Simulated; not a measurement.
**P: single-point calculation**

The run: single-point calculation of P (P4/nmm, 4 atoms in the cell). Method and program: DFT r2SCAN, scalar-relativistic, plane waves, PAW, spin-polarised.

The structure derives from a Materials Project entry. It belongs to a series of runs on one base structure; here: strain +0.000 along x and y, +0.080 along z, atoms carried along. Figures and captions count atoms from 1; the log counts them from 0 in places.

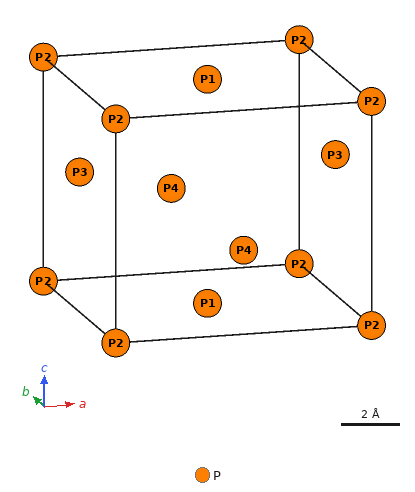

Fig. 1: The input geometry (ball-and-stick view of the cell of the calculation, seen slightly off an axis; atoms are numbered from 1 in the order of the input). An atom can appear more than once, as a periodic image.

Input file
```yaml
crystal:
  lattice:
    - [9.2, 0.0, 0.0]
    - [0.0, 9.2, 0.0]
    - [0.0, 0.0, 7.992]
  atoms:
    - { symbol: P, position: [0.5, 0.5, 0.0], spin: 3.21 }
    - { symbol: P, position: [0.0, 0.0, 0.0], spin: 3.21 }
    - { symbol: P, position: [0.0, 0.5, 0.625], spin: 3.21 }
    - { symbol: P, position: [0.5, 0.0, 0.375], spin: 3.21 }
basis:
  ecutwfc: 500
kpoints:
  mp_grid: { grid: [4, 4, 4] }
hamiltonian:
  xc: r2scan
scf:
  occupations: { method: gaussian, width: 0.05 }
output:
  forces: true
  stress: true
  eigenvalues: true
  populations: true
magnetization:
  spin_polarized: true
```

Launched with:
```bash
dft run input.yaml --threads 2 --pin off --max-ram 5120MiB --backend cpu --events-out ev --progress --plain --runs-dir out
```

Output
```
Engine: dft, aarch64-unknown-linux-gnu
Pseudopotentials: kind: paw
Pseudopotential: P, paw, valence charge 5, recommended cutoff 500 eV (meta_gga), P.paw
Functional definition: r2SCAN
  parameter k0 = 0.174
  parameter k1 = 0.065
  parameter a1 = 4.9479
  exchange = r2scan_x(k0 = k0, k1 = k1, a1 = a1)
  correlation = r2scan_c
Crystal: 4 atoms, lattice volume = 676.443 Å³
Basis set: ecut = 500 eV, 17217 PW (Γ), exchange–correlation on 288×288×240 points (64 copies of the dense FFT grid, shifted against one another)
Bands: 21, of which v1, the nominal top of the filled ones, is band 10 counted from 1 (9 counted from 0)
Symmetry: 16 space group operations
Space group: P4/nmm (ITA 129), of the structure as read, at distance tolerance 8.8e-5 Å
Magnetic group: BNS 129.411 (UNI 1071), of the structure as read, at distance tolerance 8.8e-5 Å
k-points: 18 of 64
Non-local potential: P, projectors of the file, l = 0: 2, l = 1: 2, l = 2: 2
PAW form: soft (Blöchl's): semilocal exchange-correlation on the pseudo side does not see the compensation charge
PAW frozen core: P, regenerated for the run's functional (the file was generated under x = pbe(κ = 0.804, μ = 0.2195149727645171), c = pbe(β = 0.06672455060314922))
PAW one-centre angular grid: P, 302 points (default); XC on 160 Gauss nodes
Initial density: superposition of atomic densities (chi_scale 0.1, normalization cell)
Starting moments: Σ|m| = 12.84 μB on 4 of 4 sites
Initial wavefunctions: pseudopotential atomic-orbital guess
Functional: x = r2scan, c = r2scan; τ floored in thin density (d = 2e-4 eV/Å³)
iter 1 solved again at ethr=3.88e-4 eV; its pass at ethr=3.10e-3 eV (dr2=7.75e-2 eV) is discarded
SCF iter   1: F=—  HF=-3022.330501 eV  |F-HF|=—  |Δ(HF+E_count)|=         —  Δρ=5.30e-3 (↑3.54e-3 ↓5.30e-3)  dr2=7.81e-2  dr2_τ=8.90e-3  dr2_m=1.18e-1  M=12.000 μB ∫|m|=12.000 μB  β_m=0.30  ethr=3.88e-4  ⟨swp⟩=1.1  Hψ=4691  notcnv=0
preconditioner: auto → Resta (q_TF=auto, 1.517 Å⁻¹)  ε∞=1.7  [insulator: Δε(μ)=3.317 eV  Ē_g=6.620 eV  σ=0.050 eV  W_gap=1.00  n_scr=30 (ndim 8)  ℏωp=5.7 eV  f_vac=0.460  D(μ)=0.00/eV (n_scr^D=0)  ε∞_Penn≈1.7]
spin=Collinear: Resta preconditioning applied to the charge; magnetization (m = ρ↑ − ρ↓) channel mixes plain (no charge-response kernel on spin).
SCF iter   2: F=—  HF=-3022.850361 eV  |F-HF|=—  |Δ(HF+E_count)|=   5.20e-1  Δρ=3.90e-3 (↑2.92e-3 ↓3.90e-3)  dr2=3.39e-2  dr2_τ=1.51e-3  dr2_m=6.99e-2  M=12.000 μB ∫|m|=12.000 μB  β_m=0.30  ethr=3.88e-4  ⟨swp⟩=3.6  Hψ=1953  notcnv=0  κ⁻¹=1.0e0(r=1)
spin-set hold released at iteration 2 (site moments show no strong build): the magnetisation degrees of freedom join the quasi-Newton model from the next iteration; the mixer history was kept
SCF iter   3: F=—  HF=-3022.969105 eV  |F-HF|=—  |Δ(HF+E_count)|=   1.19e-1  Δρ=2.76e-3 (↑2.76e-3 ↓2.59e-3)  dr2=1.50e-3  dr2_τ=9.86e-4  dr2_m=4.43e-2  M=12.000 μB ∫|m|=12.000 μB  β_m=1.20  ethr=1.69e-4  ⟨swp⟩=3.5  Hψ=1898  notcnv=0  defer=4  κ⁻¹=2.0e-1(r=2)
SCF iter   4: F=—  HF=-3023.127692 eV  |F-HF|=—  |Δ(HF+E_count)|=   1.59e-1  Δρ=6.67e-4 (↑6.67e-4 ↓2.48e-4)  dr2=8.49e-3  dr2_τ=1.44e-4  dr2_m=2.90e-4  M=12.000 μB ∫|m|=12.000 μB  β_m=1.20  ethr=7.48e-6  ⟨swp⟩=5.3  Hψ=2790  notcnv=0  defer=7  κ⁻¹=1.1e-1(r=3)
SCF iter   5: F=—  HF=-3023.125543 eV  |F-HF|=—  |Δ(HF+E_count)|=   2.15e-3  Δρ=2.00e-4 (↑1.68e-4 ↓2.00e-4)  dr2=8.94e-4  dr2_τ=8.87e-6  dr2_m=1.39e-5  M=12.000 μB ∫|m|=12.000 μB  β_m=1.20  ethr=7.48e-6  ⟨swp⟩=3.5  Hψ=1726  notcnv=0  defer=48  κ⁻¹=2.9e-3(r=4)
SCF iter   6: F=—  HF=-3023.136156 eV  |F-HF|=—  |Δ(HF+E_count)|=   1.06e-2  Δρ=5.69e-5 (↑5.69e-5 ↓4.84e-5)  dr2=7.01e-5  dr2_τ=2.55e-6  dr2_m=6.16e-6  M=12.000 μB ∫|m|=12.000 μB  β_m=1.20  ethr=4.47e-6  ⟨swp⟩=3.6  Hψ=1766  notcnv=0  defer=53  κ⁻¹=8.4e-4(r=5)
SCF iter   7: F=—  HF=-3023.138274 eV  |F-HF|=—  |Δ(HF+E_count)|=   2.12e-3  Δρ=3.28e-5 (↑3.28e-5 ↓2.70e-5)  dr2=1.79e-5  dr2_τ=9.40e-7  dr2_m=1.42e-7  M=12.000 μB ∫|m|=12.000 μB  β_m=1.20  ethr=3.51e-7  ⟨swp⟩=3.0  Hψ=1475  notcnv=0  defer=53  κ⁻¹=6.1e-5(r=6)
SCF iter   8: F=—  HF=-3023.138621 eV  |F-HF|=—  |Δ(HF+E_count)|=   3.47e-4  Δρ=1.70e-5 (↑1.22e-5 ↓1.70e-5)  dr2=4.44e-6  dr2_τ=2.09e-7  dr2_m=1.97e-7  M=12.000 μB ∫|m|=12.000 μB  β_m=1.20  ethr=8.96e-8  ⟨swp⟩=3.9  Hψ=1513  notcnv=0  defer=53  κ⁻¹=2.1e-5(r=7)
SCF iter   9: F=—  HF=-3023.138693 eV  |F-HF|=—  |Δ(HF+E_count)|=   7.21e-5  Δρ=1.66e-6 (↑1.59e-6 ↓1.66e-6)  dr2=1.19e-7  dr2_τ=5.78e-9  dr2_m=2.51e-9  M=12.000 μB ∫|m|=12.000 μB  β_m=1.20  ethr=2.22e-8  ⟨swp⟩=4.6  Hψ=2007  notcnv=0  defer=53  κ⁻¹=4.4e-6(r=8)
SCF iter  10: F=—  HF=-3023.138709 eV  |F-HF|=—  |Δ(HF+E_count)|=   1.56e-5  Δρ=1.51e-6 (↑1.37e-6 ↓1.51e-6)  dr2=4.27e-8  dr2_τ=6.36e-9  dr2_m=2.19e-10  M=12.000 μB ∫|m|=12.000 μB  β_m=1.20  ethr=5.00e-10  ⟨swp⟩=13.8  Hψ=5282  notcnv=0  κ⁻¹=7.8e-8(r=8)
iter 11 met the thresholds in force, and the SCF goes on: an eigenvalue changes by 11.41 meV, over its tolerance of 10.00 meV (output.eigenvalues, Limitations)
SCF iter  11: F=-3023.138712 eV  HF=-3023.138711 eV  |F-HF|=6.51e-7  |Δ(HF+E_count)|=   2.43e-6  Δρ=5.53e-7 (↑5.53e-7 ↓5.37e-7)  dr2=3.15e-9  dr2_τ=1.27e-10  dr2_m=1.14e-9  M=12.000 μB ∫|m|=12.000 μB  β_m=1.20  ethr=2.13e-10  ⟨swp⟩=11.7  Hψ=5383  notcnv=0  κ⁻¹=4.8e-8(r=8)
SCF iter  12: F=-3023.138712 eV  HF=-3023.138712 eV  |F-HF|=1.32e-7  |Δ(HF+E_count)|=   6.66e-7  Δρ=1.11e-7 (↑1.08e-7 ↓1.11e-7)  dr2=2.94e-10  dr2_τ=1.43e-10  dr2_m=1.02e-11  M=12.000 μB ∫|m|=12.000 μB  ethr=1.58e-11  ⟨swp⟩=5.0  Hψ=3621  notcnv=0
SCF 1 converged in 12 iterations: F = -3023.138712 eV  dr2 = 2.94e-10
  greatest PAW one-centre occupation: 0.843 electrons in one spin orbital (limit 2), on the P atom at site 1 (counted from 0), in its partial waves of l = 0
```

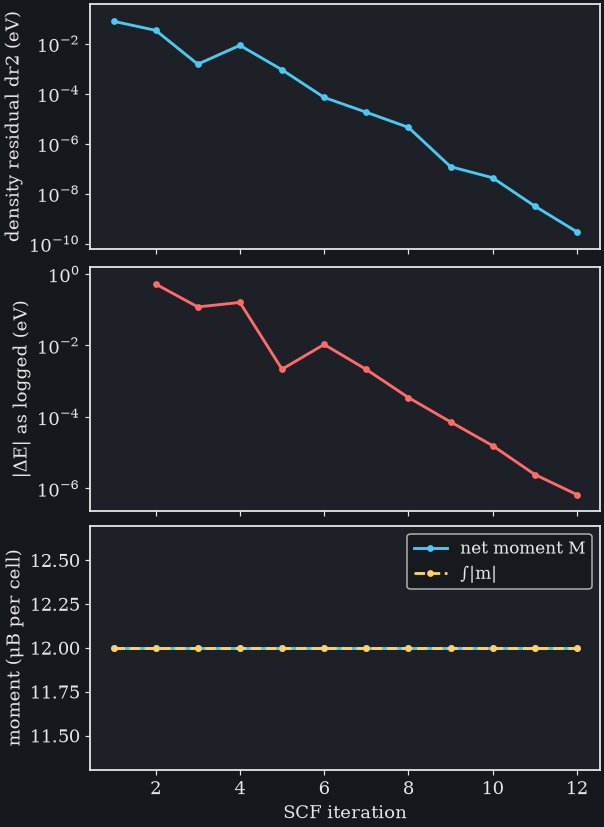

Fig. 2: Convergence of the self-consistent field: density residual dr2, size of the energy change and magnetic moment against the SCF iteration. The residual comes down, with one marked jump up, by a factor of about 6, at step 4. The net moment stays at 12.0 μB per cell.

```
this state was not tested for a lower state beside it, because the mixer in use, unlike msr1, does not test its closes by its own steps (another_mixer; see scf.mixing.algorithm and scf.lower_state_search)
SCF converged after 12 iterations
an eigenvalue changed by more than its tolerance at an iteration that met the thresholds in force, so the SCF went on 1 time: the last check found none over its tolerance
Magnetization: 12.0000 μB (16.0000 up, 4.0000 down)
Absolute magnetization: 12.0002 μB (∫|ρ↑−ρ↓|, with the PAW one-centre terms)
Spin contamination: 0.0014 ħ² per cell (⟨S²⟩ above its minimum at these occupations)
Per-site moments (μB) at R_I (Å): [(2.9249295923513143, 2.264696716760602), (2.9249295923513148, 2.264696716760602), (2.92502773993203, 2.264696716760602), (2.92502773993203, 2.264696716760602)]
Free energy (F): -3023.138712 eV
Harris-Foulkes:  -3023.138712 eV  (|F-HF|=1.32e-7)
Internal energy: -3023.138712 eV  (E = F + TS)
E sigma→0 (E₀):  -3023.138712 eV
Fermi energy:    -3.631780 eV
--- Per-component energies (eV) ---
  E_band       = -163.644938
  E_kinetic    = 263.897747
  E_local      = -753.189076  (includes V_loc(G=0)·N_el)
  E_nonlocal   = 133.923069
  E_hartree    = 227.897762
  E_xc         = -221.410714
  E_vxc        = -250.611077  (∫ρ·V_xc dr)
  E_paw        = -2302.422695  (= ΣΔE_a)
  E_vpaw       = -29.892750  (= ΣTr[D̂ρ^β])
  E_aug_tail   = 0.000002  (compensation charges beyond the density's cutoff)
  E_vtau       = 16.431516  (kinetic-family band-sum trace: ∫τ·v_τ [+ j·A + Jᵃ·Aᵃ] dr)
  E_ewald      = -371.471438
  E_core_change = -0.363369  (= ΣΔE_core)
  E_smearing   = -0.000000  (= −TS)
  E_closure    = -0.000000  (closes the sum)
  Σ components = -3023.138712   (vs F -3023.138712, Δ=0.00e0)
--- Forces (eV/Å), atoms counted from 1 ---
  atom   1  P      0.00000000     0.00000000    -0.00000000
  atom   2  P      0.00000000     0.00000000     0.00000000
  atom   3  P      0.00000000     0.00000000     0.00111068
  atom   4  P      0.00000000     0.00000000    -0.00111068
  max |Σ_I F_I| component: 0.00e0 eV/Å
--- Stress (GPa, compression-positive) ---
       -0.012180       0.000000       0.000000
        0.000000      -0.012180       0.000000
        0.000000       0.000000      -0.009857
  P = ⅓ Tr σ = -0.0114 GPa (-0.114 kbar)
--- Band table (eV; the first three rows and the last of 36) ---
  k-point 0 ↑: bands = ["-14.3269", "-14.3100", "-14.3099", "-14.2980", "-5.4277", "-5.4277", "-5.3763", "-5.3593", "-5.3593", "-5.3116", "-5.3064", "-5.2502", "-5.2358", "-5.2358", "-5.2296", "-5.2296", "0.4045", "1.9173", "1.9589", "2.2865", "2.5418"]
  k-point 1 ↑: bands = ["-14.3257", "-14.3108", "-14.3098", "-14.2984", "-5.4157", "-5.4157", "-5.3660", "-5.3600", "-5.3600", "-5.3150", "-5.3097", "-5.2687", "-5.2451", "-5.2451", "-5.2320", "-5.2320", "0.6140", "1.8955", "2.1581", "2.1737", "2.6707"]
  k-point 2 ↑: bands = ["-14.3243", "-14.3117", "-14.3098", "-14.2987", "-5.3991", "-5.3991", "-5.3652", "-5.3652", "-5.3489", "-5.3192", "-5.3129", "-5.2930", "-5.2517", "-5.2517", "-5.2372", "-5.2372", "1.1551", "1.2125", "2.4945", "2.5591", "2.6776"]
  k-point 17 ↓: bands = ["-10.6584", "-10.6584", "-10.6577", "-10.6577", "-2.0334", "-2.0334", "-2.0224", "-2.0224", "-1.8489", "-1.8489", "-1.8310", "-1.8310", "-1.7665", "-1.7665", "-1.7583", "-1.7583", "4.4372", "4.4372", "4.4762", "4.4762", "4.8461"]
--- Löwdin populations: 4 sites ---
  site symbol       q [e]    m [muB]
     0      P      4.9958     2.9965
     1      P      4.9958     2.9965
     2      P      4.9958     2.9964
     3      P      4.9958     2.9964
  spilling = 0.000839 (of n_electrons = 20.000000)
```

File populations.tsv
```
# site	symbol	l	j	q_up	q_dn
# orbitals = lowdin
# n_electrons = 20.000000
# spilling = 0.000839
0	P	0_3S	-	0.999902	0.999595
0	P	1_3P	-	2.996244	0.000091
1	P	0_3S	-	0.999902	0.999595
1	P	1_3P	-	2.996244	0.000091
2	P	0_3S	-	0.999902	0.999596
2	P	1_3P	-	2.996192	0.000090
3	P	0_3S	-	0.999902	0.999596
3	P	1_3P	-	2.996192	0.000090
```

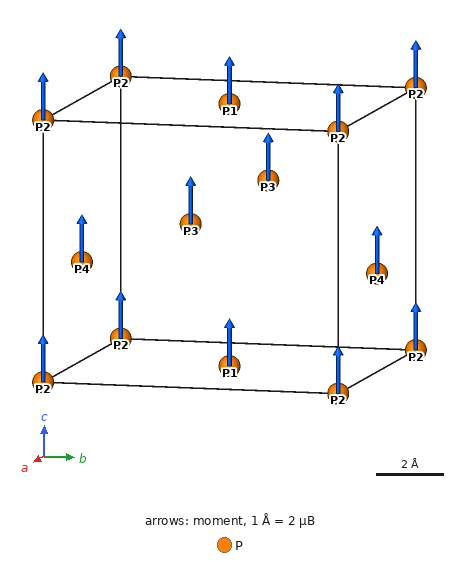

Fig. 3: Magnetic moments of the sites as blue arrows (ball-and-stick view of the cell of the calculation, seen slightly off an axis; atoms are numbered from 1 in the order of the input); small moments hardly show. The run is collinear, so the axis drawn is arbitrary. Site moments: all 4 P atoms (2.93 μB). They are counted near the atoms and needn't add up to the moment of the cell.

Key numbers

```json
{"quantity": "outcome", "value": "converged"}
{"quantity": "space group (tolerance 0.01 Å)", "value": "P4/nmm (129)"}
{"quantity": "electrons treated", "value": "20"}
{"quantity": "free energy", "value": "−3023.1387 eV"}
{"quantity": "Fermi energy", "value": "−3.632 eV"}
{"quantity": "gap on the k-point mesh", "value": "3.19 eV"}
{"quantity": "net moment of the cell", "value": "12.00 μB"}
{"quantity": "integrated absolute moment", "value": "12.00 μB"}
{"quantity": "pressure", "value": "−0.01 GPa"}
{"quantity": "largest force (length of the vector)", "value": "0.001 eV/Å"}
{"quantity": "hardware", "value": "2 threads of Arm Neoverse V1, 24 GiB of memory available, shared host"}
{"quantity": "wall time", "value": "95 s (CPU time 2.8 min)"}
{"quantity": "peak memory", "value": "2.4 GiB"}
```

Notes

The electronic state found may not be the lowest one. The program warns: the state was not tested for a lower one.
